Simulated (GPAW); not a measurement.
# K on a Na site in NaTiS2: the K K absorption edge, part 3 of 3

What would an atomic-resolution core-loss or X-ray measurement see at and around this defect? System: K on a Na site in NaTiS2.

GPAW 26.7.0; X-ray absorption from dipole matrix elements to empty bands, plane-wave PAW PBE.

So far. Step 7 (Spectrum with XCH, S atom 7): Main maxima below 24 eV (height): 0.8 eV (0.78), 2.1 eV (1.30), 3.9 eV (0.87), 9.2 eV (1.51), 15.2 eV (0.92) and 20.1 eV (1.03). A K edge sees empty p states; the first features are S p mixed into the empty d states of the Ti neighbours, and the broad ones above probably into the cations' higher empty bands. Step 7 (Spectrum with XCH, S atom 7): The total-energy difference is 2482.89 eV.

## (8) Spectrum with XCH, S atom 9

The holes are 6.9 Å apart. The excited electron is kept in the cell, where it fills the lowest empty states and screens the hole. After the field has converged, empty bands are computed with the density fixed and the dipole matrix elements are summed.

The absorber has 3 Ti at 2.48 Å and 3 Na at 2.81 Å (distorted octahedral; 4.5 Å from the defect atom).

Input file xas.py:

```python
import numpy as np
from ase import Atoms
from ase.parallel import parprint, paropen
from gpaw import GPAW, PW, FermiDirac, Mixer, MixerDif, setup_paths
from gpaw.test import gen
setup_paths.insert(0, '.')
gen('S', name='fch1s', xcname='PBE', corehole=(1, 0, 1), write_xml=True)
from gpaw.mpi import world
world.barrier()

atoms = Atoms('Ti4S8KNa3',
    cell=[[-3.469, 6.00848425, 0],
     [-3.469, -6.00848425, 0],
     [0, 4.00565617, 6.86]],
    scaled_positions=[[0.9992375, 0.0009366, 0.9988317],
     [0.0003749, 0.50133, 0.9996427],
     [0.5001992, 0.5004118, 0.9999746],
     [0.5003824, 0.0004923, 0.0001795],
     [0.2623512, 0.7383416, 0.2134579],
     [0.2578907, 0.2329031, 0.2068468],
     [0.7673905, 0.2347046, 0.2080775],
     [0.7678488, 0.7438251, 0.207513],
     [0.7379188, 0.2624523, 0.7866539],
     [0.7404503, 0.7661921, 0.7913673],
     [0.233236, 0.7678318, 0.7918243],
     [0.2335072, 0.2594647, 0.7910935],
     [0.4999889, 0.5009193, 0.4979364],
     [0.5000225, 0.0005477, 0.5000817],
     [0.0001624, 0.0001879, 0.5000491],
     [0.9999327, 0.5000947, 0.5001568]],
    pbc=True)
atoms.calc = calc = GPAW(legacy_gpaw=True, mode=PW(400), xc='PBE', setups={8: 'fch1s'},
    kpts={'size': (3, 3, 2), 'gamma': True}, occupations=FermiDirac(0.1),
    charge=-1, mixer=Mixer(0.1, 5, 50), maxiter=150,
    convergence={'density': 0.0001}, txt='scf.txt')
energy = atoms.get_potential_energy() + calc.get_reference_energy()
ef = calc.get_fermi_level()
out = dict(energy=energy, fermi=ef, forces=atoms.get_forces().tolist())
parprint(f'all-electron energy {energy:.4f} eV, Fermi level {ef:.4f} eV')
ev = np.array([[calc.get_eigenvalues(k, s) for k in range(len(calc.get_ibz_k_points()))] for s in range(calc.get_number_of_spins())])
out['homo'], out['lumo'], out['counts'] = ev[ev < ef].max(), ev[ev > ef].min(), sorted(set((ev < ef).sum((0, 2)).tolist()))
out['filled'] = (ev[:, 0] < ef).sum(1).tolist()

from ase.units import Ha
from gpaw.xas import dipole_matrix_elements
nb = int(calc.get_number_of_electrons() / 2) + 155
top, nb = nb, nb + 8 + nb // 12
nscf = calc.fixed_density(kpts={'size': (3, 3, 3), 'gamma': True}, nbands=nb,
    convergence={'bands': top, 'eigenstates': 1e-5}, maxiter=60, txt='nscf.txt')
cell = atoms.cell.array
ops = [cell.T @ U.T @ np.linalg.inv(cell.T) for U in nscf.wfs.kd.symmetry.op_scc]
E = np.arange(-6, 28, 0.1)
fwhm = np.interp(E, [4, 25], [0.9, 3.5])
Y, X, zero, highest = 0, 0, 1e9, 1e9
for spin in range(nscf.get_number_of_spins()):
    wfs = nscf.wfs
    A = dipole_matrix_elements(wfs.setups[8])
    eps = np.zeros((wfs.kd.nibzkpts, nb))
    d = np.zeros((3, A.shape[1], wfs.kd.nibzkpts, nb), complex)
    for kpt in wfs.kpt_u:
        if kpt.s == spin and 8 in kpt.P_ani:
            eps[kpt.k] = kpt.eps_n * Ha
            d[:, :, kpt.k] = (kpt.weight * wfs.nspins / 2) ** 0.5 * np.inner(A, kpt.P_ani[8])
    world.sum(eps)
    world.sum(d)
    T = np.einsum('amkn,bmkn->abkn', d, d.conj()).real
    T = sum(np.einsum('ai,ijkn,bj->abkn', R, T, R) for R in ops) / len(ops)
    empty = eps > ef
    zero, highest = min(zero, eps[empty].min()), min(highest, eps[:, top - 1].min())
    lines = [(eps, T, empty)] if spin == 0 else lines + [(eps, T, empty)]
for eps, T, empty in lines:
    f = np.einsum('aakn->akn', T).reshape(3, -1)
    x = eps.ravel() - zero
    w = np.interp(x, E, fwhm) / 2.35482
    g = np.exp(-0.5 * ((E[:, None] - x) / w) ** 2) / (w * (2 * np.pi) ** 0.5)
    Y = Y + (f * empty.ravel()) @ g.T
    X = X + (f * ~empty.ravel()) @ g.T
out.update(E=E.round(2).tolist(), xas=Y.tolist(), xes=X.tolist(), zero=zero, valid=highest - zero, nk=len(eps), nb=nb)
for i in range(0, len(E), 10):
    parprint(f'{E[i]:7.2f}', *(f'{v:10.3e}' for v in Y[:, i]))
import json
with paropen('out.json', 'w') as f:
    json.dump(out, f)
```

Launch:

```sh
$ OMP_NUM_THREADS=1 mpirun -n 4 gpaw python xas.py
```

Numbers of over 12 decimals in the logs are rounded to 6 here.

What it wrote:

```text
Input parameters:
  charge: -1
  convergence: {density: 0.0001}
  kpts: {gamma: True,
         size: (3, 3, 2)}
  maxiter: 150
  mixer: {backend: pulay,
          beta: 0.1,
          method: separate,
          nmaxold: 5,
          weight: 50}
  mode: {ecut: 400.0,
         name: pw}
  occupations: {fixmagmom: False,
                name: fermi-dirac,
                width: 0.1}
  setups: {8: fch1s}
  xc: PBE

[...]
*p    :     0.281008
*d    :     0.000000
--------------------------------

Diagonalizing with gridspacing h=0.050

state   all-electron     PAW
-------------------------------
3s:      -1.143740    -1.144551
3p:      -0.718992    -0.719674
*d:                   -0.150764
*f:                   -0.016520
-------------------------------
all-electron energy -206997.6834 eV, Fermi level 7.1069 eV
[...]
26.00  1.930e-06  1.933e-06  1.804e-06
  27.00  1.993e-06  1.997e-06  1.818e-06
[key lines of the parts left out:]
Converged after 25 iterations.
Dipole moment: (0.112941, 1.404624, 0.738133) |e|*Ang
Free energy:    -96.919726
Fermi level: 7.10687
```

It took 3.4 min on 4 MPI ranks of Arm Neoverse V2, shared host; peak memory 0.49 GiB; 14 min of CPU time.

The S K spectrum, S atom 9, excited-electron core hole (neutral cell) (energy from the lowest empty level; intensity scaled to a mean of 1 over the first 20 eV):

```tsv
E (eV)	isotropic	ε ∥ x	ε ∥ z
-2.0	0.00	0.00	0.00
-0.5	0.11	0.12	0.09
1.0	0.71	0.82	0.47
2.5	0.93	0.88	1.04
4.0	1.13	0.59	2.22
5.5	0.73	0.76	0.67
7.0	1.32	1.35	1.26
8.5	1.51	1.64	1.23
10.0	1.34	1.52	0.99
11.5	0.95	0.88	1.09
13.0	0.89	0.70	1.28
14.5	0.94	0.88	1.07
16.0	0.90	0.94	0.83
17.5	0.85	0.88	0.79
19.0	1.00	1.03	0.93
20.5	1.07	1.13	0.96
22.0	0.83	0.85	0.80
23.5	0.62	0.60	0.66
25.0	0.69	0.68	0.71
```

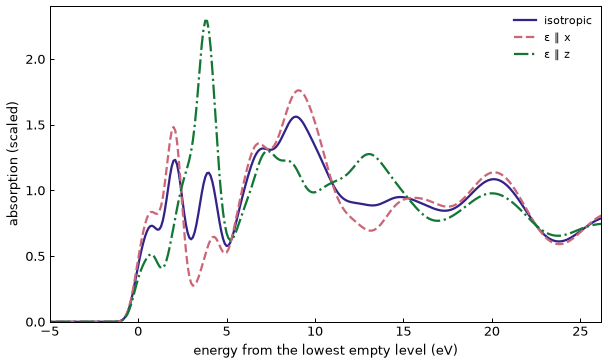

The S K edge, S atom 9, excited-electron core hole (neutral cell): main maxima at 2.1, 4.0 and 8.9 eV.

Main maxima below 24 eV (height): 2.1 eV (1.23), 4.0 eV (1.13), 8.9 eV (1.56), 14.8 eV (0.95) and 20.1 eV (1.09). 

The total-energy difference is 2482.93 eV. With the free-atom term of -16.94 eV for this edge, the photon energy is 2465.99 eV.

## (9) The sites side by side

```tsv
atom	surroundings	onset shift (eV)	energy of the highest intensity below 24 eV
7	1 Ti at 2.43 Å, 2 Ti at 2.47 Å, 2 Na at 2.82 Å and 1 K at 2.85 Å (distorted octahedral; 2.9 Å from the defect atom)	+0.00	9.2
9	3 Ti at 2.48 Å and 3 Na at 2.81 Å (distorted octahedral; 4.5 Å from the defect atom)	+0.04	8.9
```

On one energy scale, from the first site's zero:

```tsv
E (eV)	atom 7	atom 9
-2.0	0.00	0.00
-1.0	0.00	0.01
0.0	0.39	0.40
1.0	0.74	0.71
2.0	1.27	1.21
3.0	0.64	0.63
4.0	0.86	1.13
5.0	0.57	0.58
6.0	1.08	0.99
7.0	1.40	1.32
8.0	1.43	1.36
9.0	1.51	1.56
10.0	1.43	1.35
11.0	1.16	1.06
12.0	0.94	0.91
13.0	0.87	0.89
14.0	0.86	0.91
15.0	0.92	0.95
16.0	0.88	0.91
17.0	0.83	0.85
18.0	0.88	0.87
19.0	0.97	0.99
20.0	1.03	1.08
21.0	0.99	1.02
22.0	0.89	0.84
23.0	0.77	0.66
24.0	0.73	0.61
25.0	0.79	0.69
26.0	0.85	0.78
```

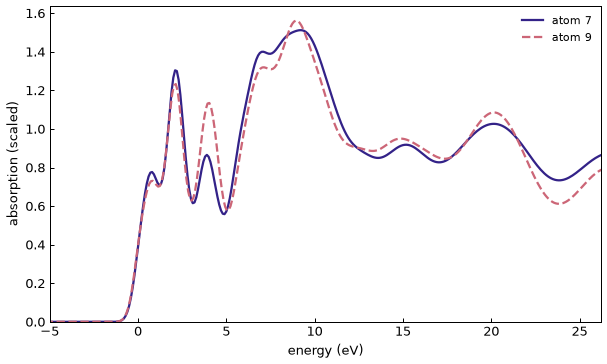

The sites' spectra.

## (10) Summary of results

```yaml
absorber_and_edge: K K, atom 13 of the ground-state input (counted from 1)
surroundings: 3 S at 2.85 Å and 3 S at 2.86 Å (distorted octahedral; the defect atom itself)
highest_intensity_below_24_ev: 19.8 eV above the zero, height 1.62
photon_energy_of_the_zero_with_the_added_terms: 3602.1 eV (raw 3621.9 eV; uncertain by a few eV)
```

**Reading.** The K K edge of atom 13, with 3 S at 2.85 Å and 3 S at 2.86 Å (distorted octahedral; the defect atom itself), has its highest intensity of the first 24 eV at 19.8 eV above the zero, near 3622 eV in photon energy (uncertain by a few eV), 1.6 times the mean level of the first 20 eV (Gaussian full width 0.9 eV up to 4 eV, rising linearly to 3.5 eV at 25 eV). The S K spectra of the 2 sites differ in shape by up to 8 % r.m.s. after the best shift, and their zeros spread over 0.04 eV. At the K K edge of atom 13 polarisation matters most near 3.9 eV, where the curves differ by 1.3 on this scale. The cell shows no gap over 0.35 eV; the host's own band filling, the defect's levels or the functional may be the cause. In so small a cell the defects form an ordered array, and no site is far from one. The mesh is coarse (0.36 Å⁻¹ between points), so small maxima may be mesh ripples. Lifetime broadening is put in by hand, and intensities beyond about 20 eV depend on it and on the partial waves.

[Banner, clock and machine lines of the logs are left out without a mark of their own.]

[Logs are printed without paths, hosts, clocks, repeated set-up lines and the standing remarks that a program may print on its own settings, such as how far it seeks lower states.]

[Hosts, paths, dates, database ids (printed as entryN), source tags and the programs' standing remarks are cut or masked in the printed files.]

[Lists of maxima count a maximum above −3 eV only where it reaches 4 % of the highest in the window and stands out from its surroundings by 2 % of it (1.5 % where it reaches 55 %); shoulders and weaker maxima are passed over, and of the rest the first, up to two pre-edge ones and the few strongest are named.]
